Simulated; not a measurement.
Geometry relaxation, with input and output: Ga₂O₃ (part 1 of 3)

- system: Ga₂O₃ (C2/m, 10 atoms in the cell)
- method: DFT LDA, scalar-relativistic, plane waves, PAW, no spin polarisation

The structure derives from an entry of the Crystallography Open Database. Figures and captions count atoms from 1; the log counts them from 0 in places.

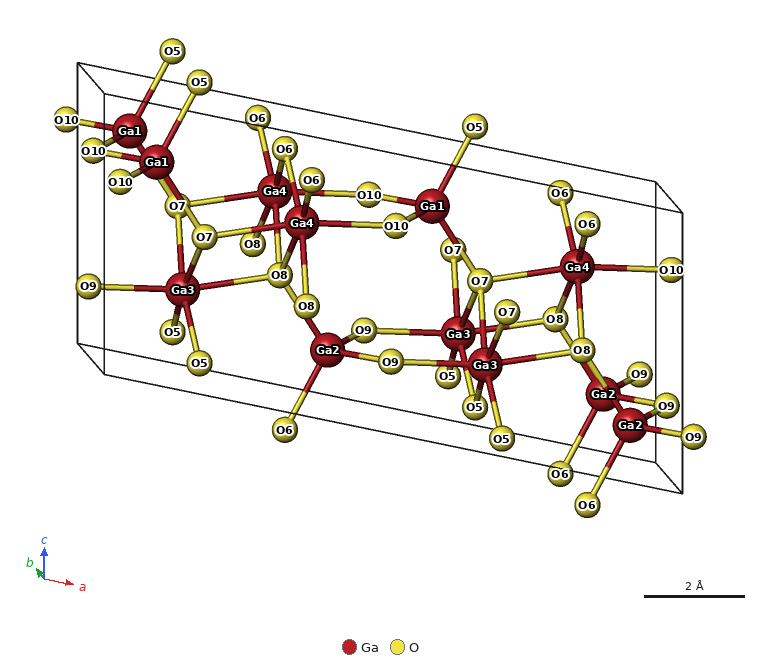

The structure as given in the input (ball-and-stick view of the cell 2 times as large as that of the calculation, set on its symmetry axes, seen slightly off an axis; bonded neighbours outside the cell are drawn too; atoms are numbered from 1 in the order of the input). An atom can appear more than once, as a periodic image.

### Input
```yaml
crystal:
  lattice:
    - [6.107, -1.51855, 0.0]
    - [6.107, 1.51855, 0.0]
    - [-1.3859888959, 0.0, 5.630008738]
  atoms:
    - { symbol: Ga, position: [0.0905, 0.0905, 0.7946] }
    - { symbol: Ga, position: [0.9095, 0.9095, 0.2054] }
    - { symbol: Ga, position: [0.65866, 0.65866, 0.31402] }
    - { symbol: Ga, position: [0.34134, 0.34134, 0.68598] }
    - { symbol: O, position: [0.1645, 0.1645, 0.1098] }
    - { symbol: O, position: [0.8355, 0.8355, 0.8902] }
    - { symbol: O, position: [0.1733, 0.1733, 0.5632] }
    - { symbol: O, position: [0.8267, 0.8267, 0.4368] }
    - { symbol: O, position: [0.4959, 0.4959, 0.2566] }
    - { symbol: O, position: [0.5041, 0.5041, 0.7434] }
basis:
  ecutwfc: 420
kpoints:
  mp_grid: { grid: [10, 10, 6] }
hamiltonian:
  xc: lda
scf:
  occupations: { method: gaussian, width: 0.02 }
output:
  forces: true
  stress: true
  eigenvalues: true
  write_density: true
  write_potential: true
  elf: true
  volumetric_format: npy
relax:
  adjacent_minimum: "off"
  f_tol: 0.005
  max_steps: 80
  cell: { stress_tol: 0.05 }
```

Run as:
```bash
dft run input.yaml --threads 2 --pin off --max-ram 6144MiB --backend cpu --events-out ev --progress --plain --runs-dir out
```

### The program's output
```
basis.fft_grid_basis auto: the FFT boxes are laid along the combinations [[1, -1, 0], [0, 1, 0], [0, 0, 1]] of the cell's own vectors, 3.037, 6.293 and 5.798 Å long. The dense box has 24×45×40 points. Along the cell's own vectors, as sized, it would have 45×45×40, 1.88 times as many. Of the 4 symmetry operations that the crystal satisfies within crystal.symmetry.tolerance (time reversal apart; of a slab, those that keep its plane) the dense box along the cell's own vectors carries 4, and the one as laid loses 2 of those. basis.fft_grid_basis: typed keeps the cell's own vectors: state it where this run's energies or levels are differenced outside the engine with another run's, or held beside a run that keeps those vectors. Those combinations have planes normal to reciprocal vector 3, as the cell's own vectors have. Each planar average written beside output.write_density, output.write_potential has a row for each plane of the box: 40. The volumetric files lie along those combinations, not along the cell's own vectors: a cube or XSF file states them, and fields.json those of NumPy files.
Engine: dft, x86_64-unknown-linux-gnu
Pseudopotentials: kind: paw
Pseudopotential: Ga, paw, valence charge 13, recommended cutoff 420 eV (normal), Ga.paw
Pseudopotential: O, paw, valence charge 6, recommended cutoff 420 eV (normal), O.paw
Functional definition: SPW92
  exchange = slater_x
  correlation = pw_c
Crystal: 10 atoms, lattice volume = 104.423 Å³
Basis set: ecut = 420 eV, 2037 PW (Γ), FFT grids on a1−a2, a2, a3
Bands: 54, of which v1, the nominal top of the filled ones, is band 44 counted from 1 (43 counted from 0)
Symmetry: 4 space group operations
Space group: C2/m (ITA 12), of the structure as read, at distance tolerance 4.7e-5 Å
k-points: 172 of 600
Non-local potential: Ga, projectors of the file, l = 0: 2, l = 1: 2, l = 2: 3, l = 3: 1
Non-local potential: O, projectors of the file, l = 0: 2, l = 1: 2, l = 2: 1
PAW form: soft (Blöchl's): semilocal exchange-correlation on the pseudo side does not see the compensation charge
PAW frozen core: Ga, regenerated for the run's functional, and the local potential with it (the file was generated under x = pbe(κ = 0.804, μ = 0.2195149727645171), c = pbe(β = 0.06672455060314922))
PAW frozen core: O, regenerated for the run's functional, and the local potential with it (the file was generated under x = pbe(κ = 0.804, μ = 0.2195149727645171), c = pbe(β = 0.06672455060314922))
PAW one-centre angular grid: Ga, 590 points (default); XC on 64 Gauss nodes
PAW one-centre angular grid: O, 110 points (default); XC on 64 Gauss nodes
Initial density: superposition of atomic densities (neutral atoms: chi_scale 0, normalization atom), corrected by the library's trained network
Initial wavefunctions: pseudopotential atomic-orbital guess
Functional: x = slater, c = lda
SCF iter   1: F=—  HF=-18163.969909 eV  |F-HF|=—  |Δ(HF+E_count)|=         —  Δρ=1.91e-2  dr2=3.18e-1  ethr=1.77e-3  ⟨swp⟩=6.1  Hψ=34320  notcnv=0  defer=27
preconditioner: auto → Resta (q_TF=auto, 2.652 Å⁻¹)  ε∞=4.8  [insulator: Δε(μ)=2.138 eV  Ē_g=17.595 eV  σ=0.020 eV  W_gap=1.00  n_scr=34 (ndim 8)  ℏωp=34.1 eV  f_vac=0.014  D(μ)=0.00/eV (n_scr^D=0)  ε∞_Penn≈4.8]
SCF iter   2: F=—  HF=-18163.878088 eV  |F-HF|=—  |Δ(HF+E_count)|=   9.18e-2  Δρ=4.15e-3  dr2=7.50e-3  ethr=3.61e-4  ⟨swp⟩=2.0  Hψ=14108  notcnv=0  defer=674
SCF iter   3: F=—  HF=-18163.876174 eV  |F-HF|=—  |Δ(HF+E_count)|=   1.91e-3  Δρ=2.02e-3  dr2=2.28e-3  ethr=8.52e-6  ⟨swp⟩=2.4  Hψ=13358  notcnv=0  defer=674
SCF iter   4: F=—  HF=-18163.875614 eV  |F-HF|=—  |Δ(HF+E_count)|=   5.60e-4  Δρ=5.36e-4  dr2=2.03e-4  ethr=2.59e-6  ⟨swp⟩=2.7  Hψ=16981  notcnv=0  defer=674
SCF iter   5: F=—  HF=-18163.875491 eV  |F-HF|=—  |Δ(HF+E_count)|=   1.23e-4  Δρ=1.43e-4  dr2=1.51e-5  ethr=2.31e-7  ⟨swp⟩=2.0  Hψ=15419  notcnv=0  defer=674
SCF iter   6: F=—  HF=-18163.875493 eV  |F-HF|=—  |Δ(HF+E_count)|=   2.46e-6  Δρ=2.54e-5  dr2=5.41e-7  ethr=1.71e-8  ⟨swp⟩=2.8  Hψ=16295  notcnv=0  defer=674
SCF iter   7: F=—  HF=-18163.875493 eV  |F-HF|=—  |Δ(HF+E_count)|=   3.83e-9  Δρ=1.35e-5  dr2=1.58e-7  ethr=1.14e-10  ⟨swp⟩=13.6  Hψ=66120  notcnv=0
SCF iter   8: F=-18163.875493 eV  HF=-18163.875493 eV  |F-HF|=3.80e-9  |Δ(HF+E_count)|=   4.80e-8  Δρ=3.88e-6  dr2=1.19e-8  ethr=1.14e-10  ⟨swp⟩=8.0  Hψ=55738  notcnv=0
SCF 1 converged in 8 iterations: F = -18163.875493 eV  dr2 = 1.19e-8
  greatest PAW one-centre occupation: 0.998 electrons in one spin orbital (limit 2), on the Ga atom at site 3 (counted from 0), in its partial waves of l = 2
relax step   1: F+E_penalty+E_count = -18163.87549299 eV  Δ(F+E_penalty+E_count) = +0.000e0 eV  max|allowed force component| = 7.375e-2 eV/Å  Δτ_max = 0.0000 Å  P = -4.050 GPa  Ω = 104.423 Å³  (8 SCF iters, dr2 threshold 1.00e-7 eV, accepted)
Crystal: 10 atoms, lattice volume = 103.098 Å³
Basis set: ecut = 420 eV, 2009 PW (Γ), FFT grids on a1−a2, a2, a3
Initial density: handed on by an earlier stage of this run
Initial wavefunctions: those handed on with the density
iter 1 solved again at ethr=4.88e-6 eV; its pass at ethr=3.10e-3 eV (dr2=4.30e-3 eV) is discarded
SCF iter   1: F=—  HF=-18163.907914 eV  |F-HF|=—  |Δ(HF+E_count)|=         —  Δρ=2.66e-3  dr2=4.21e-3  ethr=4.88e-6  ⟨swp⟩=2.1  Hψ=39266  notcnv=0
preconditioner: auto → Resta (q_TF=auto, 2.657 Å⁻¹)  ε∞=4.7  [insulator: Δε(μ)=2.438 eV  Ē_g=17.763 eV  σ=0.020 eV  W_gap=1.00  n_scr=34 (ndim 8)  ℏωp=34.3 eV  f_vac=0.007  D(μ)=0.00/eV (n_scr^D=0)  ε∞_Penn≈4.7]
SCF iter   2: F=—  HF=-18163.906671 eV  |F-HF|=—  |Δ(HF+E_count)|=   1.24e-3  Δρ=1.04e-3  dr2=4.99e-4  ethr=4.78e-6  ⟨swp⟩=2.7  Hψ=17946  notcnv=0
SCF iter   3: F=—  HF=-18163.906557 eV  |F-HF|=—  |Δ(HF+E_count)|=   1.13e-4  Δρ=4.24e-4  dr2=1.23e-4  ethr=5.67e-7  ⟨swp⟩=1.1  Hψ=9860  notcnv=0
SCF iter   4: F=—  HF=-18163.906535 eV  |F-HF|=—  |Δ(HF+E_count)|=   2.21e-5  Δρ=1.09e-4  dr2=9.60e-6  ethr=1.40e-7  ⟨swp⟩=3.0  Hψ=19349  notcnv=0
SCF iter   5: F=—  HF=-18163.906534 eV  |F-HF|=—  |Δ(HF+E_count)|=   9.46e-7  Δρ=5.70e-5  dr2=2.56e-6  ethr=1.09e-8  ⟨swp⟩=2.0  Hψ=16711  notcnv=0
SCF iter   6: F=-18163.906533 eV  HF=-18163.906534 eV  |F-HF|=7.01e-8  |Δ(HF+E_count)|=   5.97e-7  Δρ=1.31e-5  dr2=1.58e-7  ethr=1.14e-9  ⟨swp⟩=9.9  Hψ=69887  notcnv=0
SCF 2 converged in 6 iterations: F = -18163.906533 eV  dr2 = 1.58e-7
relax step   2: F+E_penalty+E_count = -18163.90653349 eV  Δ(F+E_penalty+E_count) = -3.104e-2 eV  max|allowed force component| = 5.631e-2 eV/Å  Δτ_max = 0.0119 Å  P = -1.601 GPa  Ω = 103.098 Å³  energy of the carried Pulay correction = +8.486e-3 eV  (6 SCF iters, dr2 threshold 1.00e-6 eV, accepted)
Crystal: 10 atoms, lattice volume = 102.295 Å³
Basis set: ecut = 420 eV, 1991 PW (Γ), FFT grids on a1−a2, a2, a3
iter 1 solved again at ethr=1.92e-6 eV; its pass at ethr=3.10e-3 eV (dr2=1.69e-3 eV) is discarded
SCF iter   1: F=—  HF=-18163.916431 eV  |F-HF|=—  |Δ(HF+E_count)|=         —  Δρ=1.49e-3  dr2=1.60e-3  ethr=1.92e-6  ⟨swp⟩=2.0  Hψ=38266  notcnv=0
preconditioner: auto → Resta (q_TF=auto, 2.661 Å⁻¹)  ε∞=4.7  [insulator: Δε(μ)=2.501 eV  Ē_g=17.824 eV  σ=0.020 eV  W_gap=1.00  n_scr=34 (ndim 8)  ℏωp=34.4 eV  f_vac=0.006  D(μ)=0.00/eV (n_scr^D=0)  ε∞_Penn≈4.7]
SCF iter   2: F=—  HF=-18163.915939 eV  |F-HF|=—  |Δ(HF+E_count)|=   4.92e-4  Δρ=4.66e-4  dr2=1.36e-4  ethr=1.81e-6  ⟨swp⟩=2.2  Hψ=16352  notcnv=0
SCF iter   3: F=—  HF=-18163.915906 eV  |F-HF|=—  |Δ(HF+E_count)|=   3.35e-5  Δρ=2.29e-4  dr2=4.26e-5  ethr=1.54e-7  ⟨swp⟩=1.0  Hψ=9288  notcnv=0
SCF iter   4: F=—  HF=-18163.915896 eV  |F-HF|=—  |Δ(HF+E_count)|=   9.93e-6  Δρ=5.84e-5  dr2=2.39e-6  ethr=4.84e-8  ⟨swp⟩=3.0  Hψ=18846  notcnv=0
SCF iter   5: F=-18163.915895 eV  HF=-18163.915896 eV  |F-HF|=5.41e-7  |Δ(HF+E_count)|=   3.03e-7  Δρ=2.62e-5  dr2=5.53e-7  ethr=1.14e-9  ⟨swp⟩=10.8  Hψ=81589  notcnv=0
SCF 3 converged in 5 iterations: F = -18163.915895 eV  dr2 = 5.53e-7
relax step   3: F+E_penalty+E_count = -18163.91589505 eV  Δ(F+E_penalty+E_count) = -9.362e-3 eV  max|allowed force component| = 2.166e-2 eV/Å  Δτ_max = 0.0038 Å  P = +0.045 GPa  Ω = 102.295 Å³  energy of the carried Pulay correction = +1.368e-2 eV  (5 SCF iters, dr2 threshold 1.00e-6 eV, accepted)
Crystal: 10 atoms, lattice volume = 102.314 Å³
iter 1 solved again at ethr=6.07e-8 eV; its pass at ethr=3.10e-3 eV (dr2=5.34e-5 eV) is discarded
SCF iter   1: F=—  HF=-18163.915879 eV  |F-HF|=—  |Δ(HF+E_count)|=         —  Δρ=4.10e-4  dr2=5.33e-5  ethr=6.07e-8  ⟨swp⟩=2.6  Hψ=30856  notcnv=0
preconditioner: auto → Resta (q_TF=auto, 2.661 Å⁻¹)  ε∞=4.7  [insulator: Δε(μ)=2.492 eV  Ē_g=17.811 eV  σ=0.020 eV  W_gap=1.00  n_scr=34 (ndim 8)  ℏωp=34.4 eV  f_vac=0.007  D(μ)=0.00/eV (n_scr^D=0)  ε∞_Penn≈4.7]
SCF iter   2: F=—  HF=-18163.915866 eV  |F-HF|=—  |Δ(HF+E_count)|=   1.26e-5  Δρ=1.98e-4  dr2=1.24e-5  ethr=6.05e-8  ⟨swp⟩=3.0  Hψ=14820  notcnv=0
SCF iter   3: F=—  HF=-18163.915861 eV  |F-HF|=—  |Δ(HF+E_count)|=   5.61e-6  Δρ=4.18e-5  dr2=1.33e-6  ethr=1.41e-8  ⟨swp⟩=2.3  Hψ=16202  notcnv=0
SCF iter   4: F=—  HF=-18163.915861 eV  |F-HF|=—  |Δ(HF+E_count)|=   1.28e-7  Δρ=1.07e-5  dr2=1.21e-7  ethr=1.51e-9  ⟨swp⟩=2.0  Hψ=14000  notcnv=0
SCF iter   5: F=-18163.915861 eV  HF=-18163.915861 eV  |F-HF|=8.52e-9  |Δ(HF+E_count)|=   4.36e-8  Δρ=3.63e-6  dr2=1.25e-8  ethr=4.24e-11  ⟨swp⟩=7.4  Hψ=52525  notcnv=0
SCF 4 converged in 5 iterations: F = -18163.915861 eV  dr2 = 1.25e-8
relax step   4: F+E_penalty+E_count = -18163.91586080 eV  Δ(F+E_penalty+E_count) = +3.425e-5 eV  max|allowed force component| = 1.604e-2 eV/Å  Δτ_max = 0.0015 Å  P = +0.022 GPa  Ω = 102.314 Å³  energy of the carried Pulay correction = +1.356e-2 eV  (5 SCF iters, dr2 threshold 3.73e-8 eV, accepted)
Crystal: 10 atoms, lattice volume = 102.312 Å³
iter 1 solved again at ethr=5.00e-7 eV; its pass at ethr=3.10e-3 eV (dr2=4.40e-4 eV) is discarded
SCF iter   1: F=—  HF=-18163.916080 eV  |F-HF|=—  |Δ(HF+E_count)|=         —  Δρ=1.18e-3  dr2=4.37e-4  ethr=5.00e-7  ⟨swp⟩=2.1  Hψ=28949  notcnv=0
preconditioner: auto → Resta (q_TF=auto, 2.661 Å⁻¹)  ε∞=4.7  [insulator: Δε(μ)=2.489 eV  Ē_g=17.811 eV  σ=0.020 eV  W_gap=1.00  n_scr=34 (ndim 8)  ℏωp=34.4 eV  f_vac=0.007  D(μ)=0.00/eV (n_scr^D=0)  ε∞_Penn≈4.7]
SCF iter   2: F=—  HF=-18163.915940 eV  |F-HF|=—  |Δ(HF+E_count)|=   1.40e-4  Δρ=5.69e-4  dr2=9.86e-5  ethr=4.97e-7  ⟨swp⟩=2.8  Hψ=12455  notcnv=0
SCF iter   3: F=—  HF=-18163.915918 eV  |F-HF|=—  |Δ(HF+E_count)|=   2.25e-5  Δρ=9.40e-5  dr2=6.35e-6  ethr=1.12e-7  ⟨swp⟩=2.4  Hψ=15702  notcnv=0
SCF iter   4: F=—  HF=-18163.915916 eV  |F-HF|=—  |Δ(HF+E_count)|=   1.68e-6  Δρ=2.85e-5  dr2=7.73e-7  ethr=7.22e-9  ⟨swp⟩=2.0  Hψ=16266  notcnv=0
SCF iter   5: F=—  HF=-18163.915916 eV  |F-HF|=—  |Δ(HF+E_count)|=   3.60e-7  Δρ=9.42e-6  dr2=7.78e-8  ethr=8.79e-10  ⟨swp⟩=2.0  Hψ=12382  notcnv=0
SCF iter   6: F=-18163.915916 eV  HF=-18163.915916 eV  |F-HF|=6.06e-9  |Δ(HF+E_count)|=   1.23e-8  Δρ=2.69e-6  dr2=7.38e-9  ethr=1.83e-11  ⟨swp⟩=7.2  Hψ=53383  notcnv=0
SCF 5 converged in 6 iterations: F = -18163.915916 eV  dr2 = 7.38e-9
relax step   5: F+E_penalty+E_count = -18163.91591628 eV  Δ(F+E_penalty+E_count) = -5.548e-5 eV  max|allowed force component| = 1.311e-2 eV/Å  Δτ_max = 0.0045 Å  P = -0.007 GPa  Ω = 102.312 Å³  energy of the carried Pulay correction = +1.357e-2 eV  (6 SCF iters, dr2 threshold 1.61e-8 eV, accepted)
Crystal: 10 atoms, lattice volume = 102.318 Å³
iter 1 solved again at ethr=3.51e-8 eV; its pass at ethr=3.10e-3 eV (dr2=3.09e-5 eV) is discarded
```

Timing: the LDA cell relaxation behind this (10 atoms in its input) took 89 s of wall time on 2 threads of AMD EPYC 9R45 (Zen 5), with a peak memory of 0.97 GiB. The host was shared with other jobs. The program was a development build.
